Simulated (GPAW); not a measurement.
**GaP (F-43m): refractive index against wavelength**

The refractive index of GaP (F-43m) below the direct gap (1.89 eV on the mesh) is read from one computed spectrum, n = √(Re ε).

Symmetry: F-43m, No. 216, cubic system. The conventional cell has a = 5.451 Å, b = 5.451 Å, c = 5.451 Å, α = 90.00°, β = 90.00°, γ = 90.00°. Around Ga on site a lie 4 P at 2.36 Å. Around P on site c lie 4 Ga at 2.36 Å.

Method: GPAW 26.7.0, PBE, RPA, k-mesh 11×11×11, local fields up to 50 eV, Lorentzian half width 0.12 eV.

Launch of the response step: `OMP_NUM_THREADS=1 python df.py`. The run took 45 s, its band step included, on 1 thread of Arm Neoverse V1 (shared host).

```
wavelength (nm)  photon energy E (eV)       n
           3000                 0.413  3.1339
           2000                 0.620  3.1531
           1550                 0.800       ?
           1310                 0.946  3.2023
           1064                 1.165  3.2512
```

In the single-oscillator model n² − 1 = E₀E_d/(E₀² − E²), so 1/(n² − 1) = E₀/E_d − E²/(E₀E_d) is linear in E².

Working, on the rows shown:

| x = E² (eV²) | y = 1/(n² − 1) |
| --- | --- |
| 0.170801 | 0.113362 |
| 0.384302 | 0.111831 |
| 0.895757 | 0.108053 |
| 1.35784 | 0.10449 |

Means: x̄ = 0.70218, ȳ = 0.10943. Σ(x − x̄)(y − ȳ) = -0.006358, Σ(x − x̄)² = 0.8508. Slope = -0.006358 / 0.8508 = -0.007473; intercept = ȳ − slope · x̄ = 0.11468. Turned back into n, the line misses the rows shown by at most 0.00088.

What does the fit predict for the withheld row, and how well does it do?

At x = 0.63984 the line gives y = 0.1099, that is 3.1779. The run gave 3.1771, so the interpolation is off by 0.00082, 0.7 % of the range in the table.

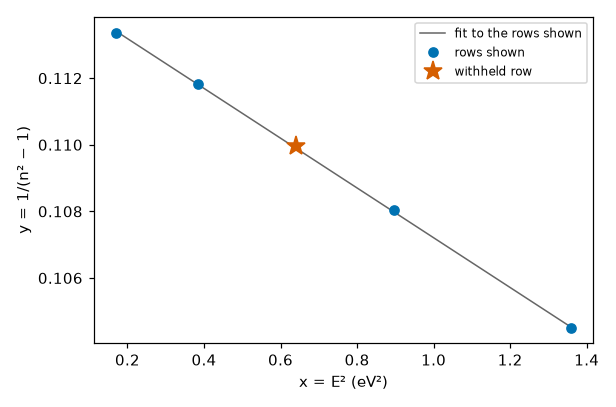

Refitted with all rows, the slope is -0.007477 and the intercept 0.1147. These give E₀ = √(intercept/−slope) = 3.92 eV and E_d = E₀/intercept = 34.1 eV; E₀ is 2.1 times the direct gap. The electronic limit at long wavelengths, without lattice vibrations, is n = √(1 + 1/intercept) = 3.117. Excitons are left out; PBE gaps are as a rule too small. The values come from a sum over the points of one k-mesh and carry its error, which grows as the direct gap shrinks. Spin-orbit coupling is left out.

[Logs are printed without paths, hosts, clocks, repeated set-up lines and the standing remarks that a program may print on its own settings, such as how far it seeks lower states.]
